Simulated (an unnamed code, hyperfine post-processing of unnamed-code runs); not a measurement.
# LiCrP2O7: isotropic lines and sites in a paramagnetic 7Li spectrum

Calculated values: DFT, r2SCAN, plane-wave PAW, default files (PAW set soft_2), collinear spin, scalar-relativistic (unnamed code), contact and point-dipole shifts scaled to 298 K with Θ = 0 K (a pure Curie law); spin-only moments, above the ordering temperature.

```
Cr P O Li
1.0
    -2.10398    0.00000    8.75854
     3.27060   -4.07066    0.00000
     3.27060    4.07066    0.00000
Cr P O Li
2 4 14 2
Cartesian
  3.2706 -3.0840 0.0000
  2.2186 -3.0840 4.3793
  1.2962 -0.3200 2.5821
  0.2442 -0.3200 6.9614
  4.1930 -0.3200 1.7971
  3.1410 -0.3200 6.1764
  0.7754 0.7821 3.5121
  -0.2766 0.7821 7.8914
  1.4095 -1.6691 3.2465
  0.3575 -1.6691 7.6257
  0.5451 -0.4483 1.2502
  -0.5069 -0.4483 5.6294
  2.7446 0.2514 2.1896
  1.6926 0.2514 6.5689
  4.7138 0.7821 0.8672
  3.6619 0.7821 5.2464
  4.9441 -0.4483 3.1291
  3.8921 -0.4483 7.5084
  4.0797 -1.6691 1.1328
  3.0277 -1.6691 5.5121
  3.2706 2.0304 0.0000
  2.2186 2.0304 4.3793
```

7Li MAS at 4.7 T (77.8 MHz), 40 kHz, 298 K; contact and dipolar shift alone, no orbital or quadrupolar part; lines under 1.5 % of the strongest are left out. Lines of the NMR spectrum (strongest = 100):

```tsv
position (ppm)	intensity
-762.3	3.1
-248.0	10
266.3	100
780.6	15
```

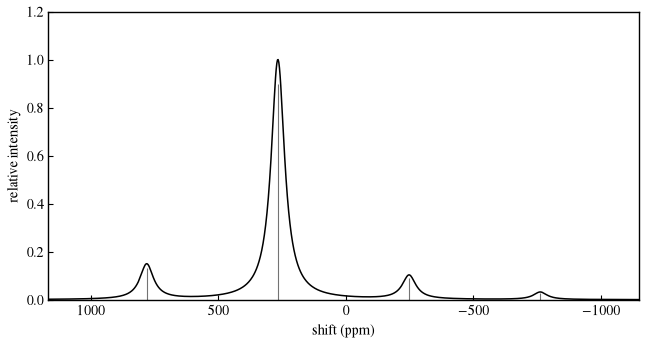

The NMR spectrum, broadened with Lorentzians of width 64 ppm; bars mark the lines.

Q: Find the isotropic shifts among the lines and assign them to the Li sites.

Sidebands are spaced by 514 ppm (the spinning rate over the resonance of 77.8 MHz). An isotropic line need not be the tallest: it is the area-weighted centre of its own family of sidebands, and the one that stays put when the rate is changed. Isotropic shifts: 266 ppm for atom 21 and the 1 atom equivalent to it (3 Cr through links of 96° (2) and 112° (2)), reduced anisotropy -670 ppm.

Cost of the run (unnamed code, SCF and fields at the nuclei, r2SCAN, spin-polarised, LiCrP2O7, 22 atoms, k-mesh 3×5×5, cutoff 500 eV): 72 s of wall time on 4 threads of Intel Xeon Platinum 8375C at 2.90GHz (Ice Lake), shared host.

[Logs are printed without paths, hosts, clocks, repeated set-up lines and the standing remarks that a program may print on its own settings, such as how far it seeks lower states.]

[Hosts, paths, dates, database ids (printed as entryN), source tags and the programs' standing remarks are cut or masked in the printed files.]
